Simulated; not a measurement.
# Be3CdS2: band-structure calculation

System: Be3CdS2 (6 atoms in the cell).
Method: DFT PBE, scalar-relativistic, plane waves, PAW, no spin polarisation.

The structure was made by a generator, so it may or may not be a known phase.

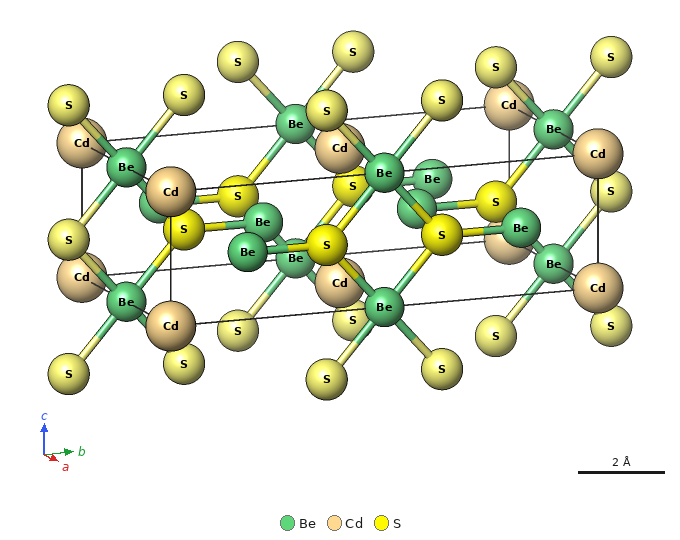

*The input geometry (ball-and-stick view of the cell 2 times as large as that of the calculation, set on its symmetry axes, seen slightly off an axis; neighbours outside the cell are drawn fainter).*

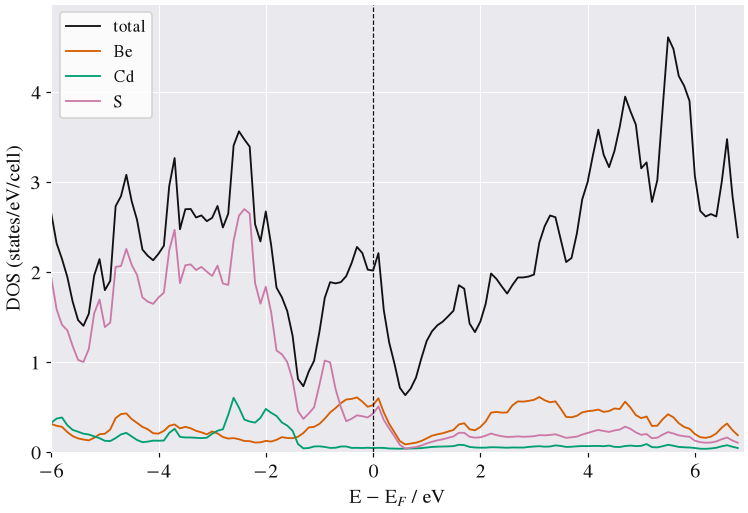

*Density of states (projected on Löwdin-orthogonalised atomic shells), with energies from the Fermi level.*

There are states at the Fermi level: a metal at this level of theory.

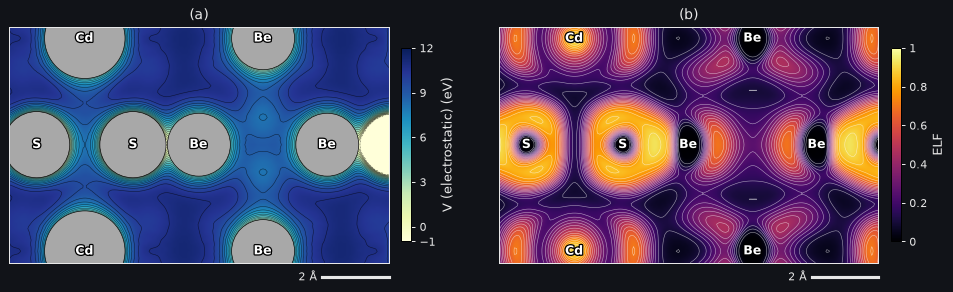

*(a) electrostatic potential (local pseudopotential plus Hartree) felt by an electron; (b) ELF on the (101) plane of the conventional cell. Grey discs, where drawn, cover atomic cores.*

The section cuts through Be, Cd and S sites. The strong features right at Cd lie inside the PAW spheres (semicore, d or f shells) and say nothing about bonding. Outside the cores the potential energy rises away from the atoms and is highest about 1.9 Å from the nearest atoms; outside the discs it spans about 12 eV, and its zero is arbitrary. In a PAW calculation such maps are meaningful between the atoms, not at the nuclei.

The input that produced these results follows, with the program's output.

**The input**
```yaml
crystal:
  lattice:
    - [2.7762048069, -5.3753893501, 0.0]
    - [2.7762048069, 5.3753893501, 0.0]
    - [0.0, 0.0, 3.2164357672]
  atoms:
    - { symbol: Be, position: [0.1800636667, 0.8199363333, 0.5] }
    - { symbol: Be, position: [0.8199363333, 0.1800636667, 0.5] }
    - { symbol: Be, position: [0.5, 0.5, 0.0] }
    - { symbol: Cd, position: [0.0, 0.0, 0.0] }
    - { symbol: S, position: [0.635010708, 0.364989292, 0.5] }
    - { symbol: S, position: [0.364989292, 0.635010708, 0.5] }
basis:
  ecutwfc: 420
kpoints:
  mp_grid: { grid: [8, 8, 12] }
  band_path:
    path:
      - [[0.0, 0.0, 0.0], [-0.5, 0.5, 0.0], [-0.31668423, 0.68331577, 0.0]]
      - [[0.31668423, 0.31668423, 0.0], [0.0, 0.0, 0.0], [0.0, 0.0, 0.5], [0.31668423, 0.31668423, 0.5]]
      - [[-0.31668423, 0.68331577, 0.5], [-0.5, 0.5, 0.5], [-0.5, 0.5, 0.0]]
      - [[0.0, 0.0, 0.0], [0.0, 0.5, 0.0], [0.0, 0.5, 0.5], [0.0, 0.0, 0.5], [-0.5, 0.5, 0.5]]
    npoints: 14
hamiltonian:
  xc: pbe
scf:
  occupations: { method: gaussian, width: 0.1 }
  n_extra_bands: 15
output:
  forces: true
  stress: true
  eigenvalues: true
  populations: true
  dos: { projected: true, de: 0.02, nscf_kmesh: { grid: [10, 10, 15] } }
  bader: true
  write_density: true
  write_potential: true
  elf: true
  volumetric_format: npy
```

Command:
```bash
dft run input.yaml --threads 1 --pin off --max-ram 2560MiB --backend cpu --events-out ev --progress --plain --runs-dir out
```

**What the program printed**
```
scf.n_extra_bands = 15 over 19 filled bands (N_el = 38.0): the run solves 34 bands
Engine: dft, x86_64-unknown-linux-gnu
Pseudopotentials: kind: paw
Pseudopotential: Be, paw, valence charge 2, recommended cutoff 420 eV (normal), Be.paw
Pseudopotential: Cd, paw, valence charge 20, recommended cutoff 420 eV (normal), Cd.paw
Pseudopotential: S, paw, valence charge 6, recommended cutoff 420 eV (normal), S.paw
Functional definition: PBE
  parameter kappa = 0.804
  parameter beta = 0.06672455060314922
  exchange = pbe_x(kappa = kappa, mu = beta*pi^2/3)
  correlation = pbe_c(beta = beta)
Crystal: 6 atoms, lattice volume = 95.999 Å³
Basis set: ecut = 420 eV, 1887 PW (Γ), exchange–correlation on 90×90×48 points (8 copies of the dense FFT grid, shifted against one another)
Bands: 34, of which v1, the nominal top of the filled ones, is band 19 counted from 1 (18 counted from 0)
Symmetry: 8 space group operations
Space group: Cmmm (ITA 65), of the structure as read, at distance tolerance 4.6e-5 Å
k-points: 147 of 768
Non-local potential: Be, projectors of the file, l = 0: 2, l = 1: 2, l = 2: 1
Non-local potential: Cd, projectors of the file, l = 0: 3, l = 1: 2, l = 2: 2, l = 3: 1
Non-local potential: S, projectors of the file, l = 0: 2, l = 1: 2, l = 2: 2
PAW form: soft (Blöchl's): semilocal exchange-correlation on the pseudo side does not see the compensation charge
PAW one-centre angular grid: Be, 110 points (default); XC on 64 Gauss nodes
PAW one-centre angular grid: Cd, 590 points (default); XC on 64 Gauss nodes
PAW one-centre angular grid: S, 110 points (default); XC on 64 Gauss nodes
Initial density: superposition of atomic densities (neutral atoms: chi_scale 0, normalization atom), corrected by the library's trained network
Initial wavefunctions: pseudopotential atomic-orbital guess
Functional: x = pbe(κ = 0.804, μ = 0.2195149727645171), c = pbe(β = 0.06672455060314922)
SCF iter   1: F=—  HF=-10336.589363 eV  |F-HF|=—  |Δ(HF+E_count)|=         —  Δρ=4.22e-3  dr2=3.55e-2  ethr=1.77e-3  ⟨swp⟩=6.5  Hψ=25020  notcnv=0  defer=448
preconditioner: auto → Kerker (q_TF=auto, 2.338 Å⁻¹)  [metal: Δε(μ)=0.004 eV  Ē_g=13.054 eV  σ=0.100 eV  W_gap=0.02  n_scr=28 (ndim 8)  ℏωp=20.8 eV  f_vac=0.000  D(μ)=1.75/eV (n_scr^D=6)]
SCF iter   2: F=—  HF=-10336.584697 eV  |F-HF|=—  |Δ(HF+E_count)|=   4.67e-3  Δρ=2.59e-3  dr2=1.50e-2  ethr=9.34e-5  ⟨swp⟩=1.0  Hψ=6175  notcnv=0  defer=521
SCF iter   3: F=—  HF=-10336.581038 eV  |F-HF|=—  |Δ(HF+E_count)|=   3.66e-3  Δρ=6.73e-4  dr2=1.36e-3  ethr=3.94e-5  ⟨swp⟩=2.1  Hψ=4539  notcnv=0  defer=521
SCF iter   4: F=—  HF=-10336.580755 eV  |F-HF|=—  |Δ(HF+E_count)|=   2.83e-4  Δρ=3.46e-4  dr2=2.15e-4  ethr=3.59e-6  ⟨swp⟩=2.1  Hψ=4542  notcnv=0  defer=521
SCF iter   5: F=—  HF=-10336.580757 eV  |F-HF|=—  |Δ(HF+E_count)|=   1.36e-6  Δρ=9.67e-5  dr2=1.11e-5  ethr=5.65e-7  ⟨swp⟩=2.0  Hψ=4813  notcnv=0  defer=521
SCF iter   6: F=—  HF=-10336.580744 eV  |F-HF|=—  |Δ(HF+E_count)|=   1.32e-5  Δρ=3.48e-5  dr2=1.38e-6  ethr=2.92e-8  ⟨swp⟩=2.1  Hψ=5281  notcnv=0  defer=521
SCF iter   7: F=-10336.580744 eV  HF=-10336.580744 eV  |F-HF|=3.74e-8  |Δ(HF+E_count)|=   4.74e-7  Δρ=1.20e-5  dr2=9.40e-8  ethr=2.63e-10  ⟨swp⟩=12.0  Hψ=34811  notcnv=0
SCF 1 converged in 7 iterations: F = -10336.580744 eV  dr2 = 9.40e-8
  greatest PAW one-centre occupation: 1.000 electrons in one spin orbital (limit 2), on the Cd atom at site 3 (counted from 0), in its partial waves of l = 0
NSCF: frozen V_eff on 158 k-points
NSCF: frozen V_eff on 248 k-points
SCF converged after 7 iterations
Free energy (F): -10336.580744 eV
Harris-Foulkes:  -10336.580744 eV  (|F-HF|=3.74e-8)
Internal energy: -10336.570428 eV  (E = F + TS)
E sigma→0 (E₀):  -10336.575586 eV
Entropy (-TS):   -0.010317 eV (-1.719 meV/atom)
Fermi energy:    7.617378 eV
--- Per-component energies (eV) ---
  E_band       = -499.503395
  E_kinetic    = 773.733403
  E_local      = -4595.265192  (includes V_loc(G=0)·N_el)
  E_nonlocal   = 101.284834
  E_hartree    = 2113.361726
  E_xc         = -428.050247
  E_vxc        = -456.204766  (∫ρ·V_xc dr)
  E_paw        = -5459.510894  (= ΣΔE_a)
  E_vpaw       = -549.754614  (= ΣTr[D̂ρ^β])
  E_aug_tail   = 0.000014  (compensation charges beyond the density's cutoff)
  E_ewald      = -2842.124071
  E_smearing   = -0.010317  (= −TS)
  E_closure    = -0.000000  (closes the sum)
  Σ components = -10336.580744   (vs F -10336.580744, Δ=0.00e0)
--- Forces (eV/Å), atoms counted from 1 ---
  atom   1  Be     0.00000000     0.00009361     0.00000000
  atom   2  Be     0.00000000    -0.00009361     0.00000000
  atom   3  Be     0.00000000     0.00000000     0.00000000
  atom   4  Cd     0.00000000     0.00000000     0.00000000
  atom   5  S      0.00000000    -0.00060877     0.00000000
  atom   6  S      0.00000000     0.00060877     0.00000000
  max |Σ_I F_I| component: 0.00e0 eV/Å
--- Stress (GPa, compression-positive) ---
        0.003756       0.000000       0.000000
        0.000000      -0.001361       0.000000
        0.000000       0.000000       0.000448
  P = ⅓ Tr σ = 0.0009 GPa (0.009 kbar)
--- Band table (eV; the first three rows and the last of 147) ---
  k-point 0: bands = ["-95.1929", "-56.2820", "-56.2183", "-56.1819", "-6.9043", "-5.4930", "-1.5447", "-1.2499", "-1.1078", "-0.9741", "-0.8724", "0.7335", "2.3989", "2.9421", "3.1715", "3.4802", "5.2374", "6.4597", "7.0795", "10.2867", "11.7577", "12.2376", "12.4086", "12.6091", "13.2292", "13.3373", "14.2752", "14.5158", "15.0073", "15.5160", "17.3820", "17.7829", "18.8811", "18.9762"]
  k-point 1: bands = ["-95.1929", "-56.2819", "-56.2191", "-56.1818", "-6.8531", "-5.4402", "-1.5001", "-1.2309", "-1.0992", "-1.0118", "-0.9029", "0.7656", "2.4251", "3.0389", "3.2156", "3.5446", "4.9055", "6.3973", "6.7933", "10.2330", "11.3482", "12.3498", "12.6543", "12.6777", "13.2690", "13.5688", "14.1385", "14.2874", "15.0108", "15.7031", "17.1326", "17.5412", "17.5931", "18.4323"]
  k-point 2: bands = ["-95.1928", "-56.2818", "-56.2215", "-56.1816", "-6.7069", "-5.2896", "-1.3937", "-1.1669", "-1.1107", "-1.0757", "-0.9828", "0.8578", "2.4379", "3.3176", "3.3421", "3.7113", "4.2491", "5.6055", "6.8691", "10.0242", "10.4327", "12.2422", "12.5865", "12.7771", "12.7854", "13.3706", "14.7300", "15.1446", "15.2380", "15.6749", "16.1975", "16.4486", "18.0333", "18.4194"]
  k-point 146: bands = ["-95.1924", "-56.2811", "-56.2312", "-56.1809", "-5.6588", "-5.0120", "-1.4502", "-1.2833", "-1.2287", "-0.9769", "-0.7518", "1.4957", "1.8553", "2.0633", "3.6297", "4.3746", "5.7124", "5.7483", "5.8090", "7.6725", "7.7380", "10.1261", "11.8892", "12.0371", "12.1961", "13.4733", "13.7563", "14.1767", "14.5218", "14.5348", "16.1712", "17.5317", "18.5543", "19.9981"]
--- Löwdin populations: 6 sites ---
  site symbol       q [e]
     0     Be      0.9953
     1     Be      0.9953
     2     Be      0.6644
     3     Cd     19.4459
     4      S      7.0760
     5      S      7.0760
  spilling = 0.045975 (of n_electrons = 38.000000)
--- Bader charges: 6 sites ---
  site symbol  charge [e]  shift [e]
     0     Be      1.2220     0.0023
     1     Be      1.2220     0.0023
     2     Be      1.6048     0.0000
     3     Cd     -0.8310     0.0043
     4      S     -1.6088     0.0002
     5      S     -1.6088     0.0002
  estimated error of the sums over rays = 5.4e-4 e
```

**File bader_charges.tsv**
```
# site	symbol	x_ang	y_ang	z_ang	partial_charge_e	electrons	volume_ang3	relative_density_drop	shared_charge_e	partial_wave_shift_e
# quadrature_error_electrons = 5.4e-4
0	Be	2.7762	3.4396	1.6082	1.22196	2.77804	5.70	-	1.22196	0.00233
1	Be	2.7762	-3.4396	1.6082	1.22196	2.77804	5.70	-	1.22196	0.00233
2	Be	2.7762	0.0000	0.0000	1.60476	2.39524	2.49	-	1.60476	0.00004
3	Cd	0.0000	0.0000	0.0000	-0.83104	48.83104	28.10	-	-0.83104	0.00430
4	S	2.7762	-1.4515	1.6082	-1.60880	17.60880	27.01	-	-1.60880	0.00020
5	S	2.7762	1.4515	1.6082	-1.60884	17.60884	27.01	-	-1.60884	0.00020
```

**File populations.tsv**
```
# site	symbol	l	j	q
# orbitals = lowdin
# n_electrons = 38.000000
# spilling = 0.045975
0	Be	0_2S	-	0.995294
1	Be	0_2S	-	0.995294
2	Be	0_2S	-	0.664447
3	Cd	0_4S	-	1.995720
3	Cd	0_5S	-	1.497382
3	Cd	1_4P	-	5.997102
3	Cd	2_4D	-	9.955713
4	S	0_3S	-	1.853655
4	S	1_3P	-	5.222337
5	S	0_3S	-	1.853655
5	S	1_3P	-	5.222337
```

**Summary**

| quantity | value |
| --- | --- |
| outcome | converged |
| space group (tolerance 0.01 Å) | Cmmm (65) |
| electrons treated | 38 |
| free energy | −10336.5807 eV |
| Fermi energy | 7.617 eV |
| gap on the k-point mesh | none (metallic) |
| pressure | 0.00 GPa |
| largest force (length of the vector) | 0.001 eV/Å |
| hardware | 1 thread of Intel Xeon @ 2.70GHz, 189 GiB of memory available, shared host |
| wall time | 1.8 min |
| peak memory | 0.79 GiB |
